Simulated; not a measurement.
# Zr2N: altered inputs and their outcomes

Aim, for Zr2N: alter the input in ways that users do by mistake, and trace each outcome to its cause.

Computed with an electronic-structure code (DFT PBEsol, scalar-relativistic, plane waves, PAW, unless a step's input says otherwise).

2 further runs of the same task are left out: 1 that didn't finish, 1 set aside as unsound or not needed. Runs told in other sessions of the task aren't counted.

## Step 1: The structure to begin with

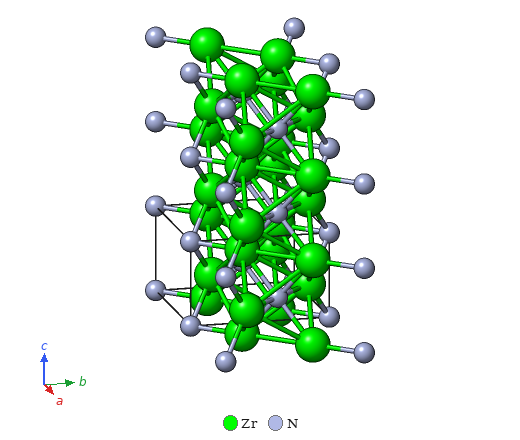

The starting structure, seen slightly off an axis (zirconium green, nitrogen light blue). 2×1×3 cells are drawn. Atoms on the faces are drawn again on the opposite ones.

Structure file:

```cif
data_structure
_symmetry_space_group_name_H-M 'P4_2/mnm'
_symmetry_Int_Tables_number 136
_cell_length_a 5.4130
_cell_length_b 5.4130
_cell_length_c 3.3078
_cell_angle_alpha 90.000
_cell_angle_beta 90.000
_cell_angle_gamma 90.000
_cell_volume 96.92
loop_
_atom_site_label
_atom_site_type_symbol
_atom_site_symmetry_multiplicity
_atom_site_Wyckoff_symbol
_atom_site_fract_x
_atom_site_fract_y
_atom_site_fract_z
_atom_site_occupancy
Zr1 Zr 4 f 0.29613 0.29613 0.00000 1
N1 N 2 a 0.00000 0.00000 0.00000 1
```

The structure comes from the Materials Project (structure only); it is used as listed.

## Step 2: The base run, which the others are set against

File input.yaml:

```yaml
crystal:
  lattice:
    - [5.41300273, 0.0, 0.0]
    - [0.0, 5.41300273, 0.0]
    - [0.0, 0.0, 3.30778919]
  atoms:
    - { symbol: Zr, position: [0.29612546, 0.29612546, 0.0] }
    - { symbol: Zr, position: [0.70387454, 0.70387454, 0.0] }
    - { symbol: Zr, position: [0.79612546, 0.20387454, 0.5] }
    - { symbol: Zr, position: [0.20387454, 0.79612546, 0.5] }
    - { symbol: "N", position: [0.0, 0.0, 0.0] }
    - { symbol: "N", position: [0.5, 0.5, 0.5] }
basis:
  ecutwfc: 420
kpoints:
  mp_grid: { grid: [8, 8, 10] }
hamiltonian:
  xc: pbesol
scf:
  occupations: { method: gaussian, width: 0.1 }
output:
  forces: true
  stress: true
  eigenvalues: true
  populations: true
```

Its results, from an earlier run: -2879.9551 eV/atom at zero smearing, pressure -4.87 GPa, largest force 0.064 eV/Å, no gap on the mesh, in 7 SCF cycles and 10 s.

Besides its fault, a trial may differ from the base in small things (no populations, a cap on cycles, a coarser mesh, a wider smearing) that keep it short.

## Step 3: Trial 1: the input is changed

File input.yaml:

```yaml
crystal:
  lattice:
    - [5.41300273, 0.0, 0.0]
    - [0.0, 5.41300273, 0.0]
    - [0.0, 0.0, 3.30778919]
  atoms:
    - { symbol: Zr, position: [0.3259762733, 0.3302880135, -0.0138191363] }
    - { symbol: Zr, position: [0.7508676848, 0.7159950624, 0.0077671073] }
    - { symbol: Zr, position: [0.736012676, 0.2045516556, 0.5031921235] }
    - { symbol: Zr, position: [0.1706450476, 0.768508377, 0.5176613548] }
    - { symbol: "N", position: [-0.0028484746, 0.0261731792, 0.0007240633] }
    - { symbol: "N", position: [0.4914629825, 0.5078844023, 0.5302345695] }
basis:
  ecutwfc: 420
kpoints:
  mp_grid: { grid: [4, 4, 6] }
hamiltonian:
  xc: pbesol
scf:
  occupations: { method: gaussian, width: 0.1 }
output:
  forces: true
  stress: true
  eigenvalues: true
relax:
  adjacent_minimum: "off"
  f_tol: 0.005
  max_steps: 1
  cell: { stress_tol: 0.05 }
```

Started as:

```
> dft run input.yaml --threads 1 --pin off --max-ram 2560MiB --backend cpu --events-out ev --progress --plain --runs-dir out
```

The log of the run:

```text
Warning: RAYON_NUM_THREADS=1 ignored (pool sized by the plan → 1); use --threads N
Engine: dft, x86_64-unknown-linux-gnu
Pseudopotentials: kind: paw
Pseudopotential: Zr, paw, valence charge 12, recommended cutoff 420 eV (normal), Zr.paw
Pseudopotential: N, paw, valence charge 5, recommended cutoff 420 eV (normal), N.paw
Functional definition: PBEsol
  exchange = pbesol_x
  correlation = pbesol_c
Crystal: 6 atoms, lattice volume = 96.920 Å³
Basis set: ecut = 420 eV, 1863 PW (Γ), exchange–correlation on 80×80×48 points (8 copies of the dense FFT grid, shifted against one another)
Bands: 35, of which v1, the nominal top of the filled ones, is band 29 counted from 1 (28 counted from 0)
Symmetry: 1 space group operations
Space group: P1 (ITA 1), of the structure as read, at distance tolerance 4.6e-5 Å
k-points: 52 of 96 (time reversal used)
Non-local potential: Zr, projectors of the file, l = 0: 3, l = 1: 2, l = 2: 2, l = 3: 2
Non-local potential: N, projectors of the file, l = 0: 2, l = 1: 2, l = 2: 1
PAW form: soft (Blöchl's): semilocal exchange-correlation on the pseudo side does not see the compensation charge
PAW frozen core: Zr, regenerated for the run's functional, and the local potential with it (the file was generated under x = pbe(κ = 0.804, μ = 0.2195149727645171), c = pbe(β = 0.06672455060314922))
PAW frozen core: N, regenerated for the run's functional, and the local potential with it (the file was generated under x = pbe(κ = 0.804, μ = 0.2195149727645171), c = pbe(β = 0.06672455060314922))
PAW one-centre angular grid: Zr, 590 points (default); XC on 64 Gauss nodes
PAW one-centre angular grid: N, 110 points (default); XC on 64 Gauss nodes
Initial density: superposition of atomic densities (neutral atoms: chi_scale 0, normalization atom), corrected by the library's trained network
Initial wavefunctions: pseudopotential atomic-orbital guess
Functional: x = pbesol(κ = 0.804, μ = 0.12345679012345678), c = pbesol(β = 0.046)
SCF iter   1: F=—  HF=-17277.375901 eV  |F-HF|=—  |Δ(HF+E_count)|=         —  Δρ=8.51e-3  dr2=5.63e-2  ethr=1.77e-3  ⟨swp⟩=4.7  Hψ=7301  notcnv=0
preconditioner: auto → Kerker (q_TF=auto, 2.505 Å⁻¹)  [metal: Δε(μ)=0.021 eV  Ē_g=6.455 eV  σ=0.100 eV  W_gap=0.12  n_scr=22 (ndim 8)  ℏωp=19.2 eV  f_vac=0.000  D(μ)=4.64/eV (n_scr^D=38)]
SCF iter   2: F=—  HF=-17277.366851 eV  |F-HF|=—  |Δ(HF+E_count)|=   9.05e-3  Δρ=4.65e-3  dr2=1.77e-2  ethr=9.70e-5  ⟨swp⟩=1.5  Hψ=2280  notcnv=0
SCF iter   3: F=—  HF=-17277.363848 eV  |F-HF|=—  |Δ(HF+E_count)|=   3.00e-3  Δρ=1.94e-3  dr2=4.61e-3  ethr=3.04e-5  ⟨swp⟩=2.0  Hψ=2365  notcnv=0
SCF iter   4: F=—  HF=-17277.363032 eV  |F-HF|=—  |Δ(HF+E_count)|=   8.16e-4  Δρ=4.14e-4  dr2=1.98e-4  ethr=7.95e-6  ⟨swp⟩=2.0  Hψ=2312  notcnv=0
SCF iter   5: F=—  HF=-17277.362992 eV  |F-HF|=—  |Δ(HF+E_count)|=   4.05e-5  Δρ=1.39e-4  dr2=3.09e-5  ethr=3.41e-7  ⟨swp⟩=2.0  Hψ=2341  notcnv=0
SCF iter   6: F=—  HF=-17277.363001 eV  |F-HF|=—  |Δ(HF+E_count)|=   9.09e-6  Δρ=5.84e-5  dr2=3.43e-6  ethr=5.33e-8  ⟨swp⟩=2.0  Hψ=2435  notcnv=0
SCF iter   7: F=—  HF=-17277.363000 eV  |F-HF|=—  |Δ(HF+E_count)|=   5.85e-7  Δρ=1.69e-5  dr2=4.68e-7  ethr=5.92e-9  ⟨swp⟩=2.0  Hψ=2442  notcnv=0
SCF iter   8: F=—  HF=-17277.363000 eV  |F-HF|=—  |Δ(HF+E_count)|=   8.23e-8  Δρ=5.37e-6  dr2=4.99e-8  ethr=8.08e-10  ⟨swp⟩=2.0  Hψ=2445  notcnv=0
SCF iter   9: F=—  HF=-17277.363000 eV  |F-HF|=—  |Δ(HF+E_count)|=   6.19e-9  Δρ=1.88e-6  dr2=6.59e-9  ethr=8.60e-11  ⟨swp⟩=2.0  Hψ=2338  notcnv=0
SCF iter  10: F=—  HF=-17277.363000 eV  |F-HF|=—  |Δ(HF+E_count)|=  8.48e-10  Δρ=4.56e-7  dr2=3.30e-10  ethr=1.14e-11  ⟨swp⟩=2.0  Hψ=2175  notcnv=0
SCF iter  11: F=-17277.363000 eV  HF=-17277.363000 eV  |F-HF|=2.18e-11  |Δ(HF+E_count)|=  4.00e-11  Δρ=1.59e-7  dr2=4.14e-11  ethr=1.00e-12  ⟨swp⟩=8.6  Hψ=6422  notcnv=0
SCF 1 converged in 11 iterations: F = -17277.363000 eV  dr2 = 4.14e-11
relax step   1: F+E_penalty+E_count = -17277.36300013 eV  Δ(F+E_penalty+E_count) = +0.000e0 eV  max|allowed force component| = 4.679e0 eV/Å  Δτ_max = 0.0000 Å  P = +3.278 GPa  Ω = 96.920 Å³  (11 SCF iters, accepted)
Step failed. What follows is not a result of the run: it is the report of the last solve that finished, which converged after 11 SCF iterations.
Free energy (F): -17277.363000 eV
Harris-Foulkes:  -17277.363000 eV  (|F-HF|=2.18e-11)
Internal energy: -17277.339657 eV  (E = F + TS)
E sigma→0 (E₀):  -17277.351329 eV
Entropy (-TS):   -0.023343 eV (-3.891 meV/atom)
Fermi energy:    14.807870 eV
--- Per-component energies (eV) ---
  E_band       = -293.620505
  E_kinetic    = 1604.532763
  E_local      = -2856.823980  (includes V_loc(G=0)·N_el)
  E_nonlocal   = 415.689013
  E_hartree    = 913.420052
  E_xc         = -765.928960
  E_vxc        = -920.138080  (∫ρ·V_xc dr)
  E_paw        = -11844.706916  (= ΣΔE_a)
  E_vpaw       = -363.720616  (= ΣTr[D̂ρ^β])
  E_aug_tail   = 0.000275  (compensation charges beyond the density's cutoff)
  E_ewald      = -4744.240984
  E_core_change = 0.719079  (= ΣΔE_core)
  E_smearing   = -0.023343  (= −TS)
  E_closure    = 0.000000  (closes the sum)
  Σ components = -17277.363000   (vs F -17277.363000, Δ=0.00e0)
--- Forces (eV/Å), atoms counted from 1 ---
  atom   1  Zr    -4.32411660    -2.41245699     1.88659275
  atom   2  Zr    -3.66688251    -1.11617935     0.18206356
  atom   3  Zr     4.67862618    -1.09470735    -0.05058438
  atom   4  Zr     2.38643207     3.23308553    -0.36914979
  atom   5  N      0.43014882    -0.05652852     0.18413307
  atom   6  N      0.49578871     1.44678465    -1.83305516
  max |Σ_I F_I| component: 3.32e-6 eV/Å
--- Stress (GPa, compression-positive) ---
        4.966280      -1.632684      -2.088322
       -1.632684       2.224773      -2.036245
       -2.088322      -2.036245       2.644385
  P = ⅓ Tr σ = 3.2785 GPa (32.785 kbar)
--- Band table (eV; the first three rows and the last of 52) ---
  k-point 0: bands = ["-33.8427", "-33.7006", "-33.5749", "-33.5016", "-12.8654", "-12.3239", "-12.2488", "-12.0421", "-11.9337", "-11.6991", "-11.5971", "-11.4974", "-11.4010", "-11.3015", "-11.2875", "-11.2241", "-0.3902", "1.1849", "8.6795", "9.0984", "9.5917", "10.3862", "10.7138", "11.3910", "11.8420", "12.5943", "14.8804", "15.1213", "15.1996", "15.4934", "15.6983", "16.0538", "16.2799", "16.3432", "16.8875"]
  k-point 1: bands = ["-33.8134", "-33.6869", "-33.5700", "-33.5134", "-12.8209", "-12.2780", "-12.2231", "-12.0941", "-11.9814", "-11.8566", "-11.6433", "-11.5551", "-11.4337", "-11.4018", "-11.2992", "-11.2299", "-0.2209", "1.1505", "9.0791", "9.2864", "9.4577", "10.5750", "10.7992", "11.2912", "11.8965", "13.0625", "13.9458", "14.5485", "14.7832", "15.0510", "15.7652", "16.3636", "16.7158", "17.0769", "17.3477"]
  k-point 2: bands = ["-33.7422", "-33.6569", "-33.5632", "-33.5489", "-12.7732", "-12.3487", "-12.2110", "-12.1696", "-12.0578", "-11.8885", "-11.7649", "-11.5978", "-11.5517", "-11.5274", "-11.3790", "-11.3041", "0.1227", "1.0131", "9.2075", "9.7800", "9.8736", "10.5956", "10.7658", "10.9946", "12.6427", "13.4427", "13.7635", "13.9732", "14.1419", "14.4943", "15.8094", "16.1985", "17.3126", "17.5968", "17.8546"]
  k-point 51: bands = ["-33.6877", "-33.6326", "-33.5946", "-33.5595", "-12.9011", "-12.6236", "-12.4178", "-12.3746", "-11.8322", "-11.7060", "-11.6953", "-11.6189", "-11.5127", "-11.5020", "-11.3566", "-11.2937", "0.2490", "0.8028", "9.5809", "9.6407", "10.0927", "10.3031", "10.4996", "10.7299", "12.9782", "13.0277", "13.6676", "13.8233", "14.7314", "14.9359", "15.7038", "16.1086", "17.2530", "17.7946", "18.0004"]
End of that report.
Error: variable-cell relaxation did not converge after 1 steps: max|allowed force component| = 4.68e0 eV/Å (threshold 5.0e-3), largest principal stress residual = 6.24e0 GPa on the free part of the cell (threshold 5.0e-2). Raise `relax.max_steps` over both its present limit and 1, loosen the thresholds, or start from a cell closer to the target (`relax.cell.p_target` or `relax.cell.sigma_target`). Where this run's directory can be resumed (`checkpoint.write`), a resume goes on for up to `relax.max_steps` more
```

Wall time 11 s (1 thread of Intel Xeon 6975P-C (Granite Rapids), shared host); peak memory 0.46 GiB.

What went wrong: The run did not converge. The fault is a relaxation cut at too few steps. Forces or stress still stood over their tolerances at the last step allowed. The cure is more steps.

(Part 1 of 2 ends here.)
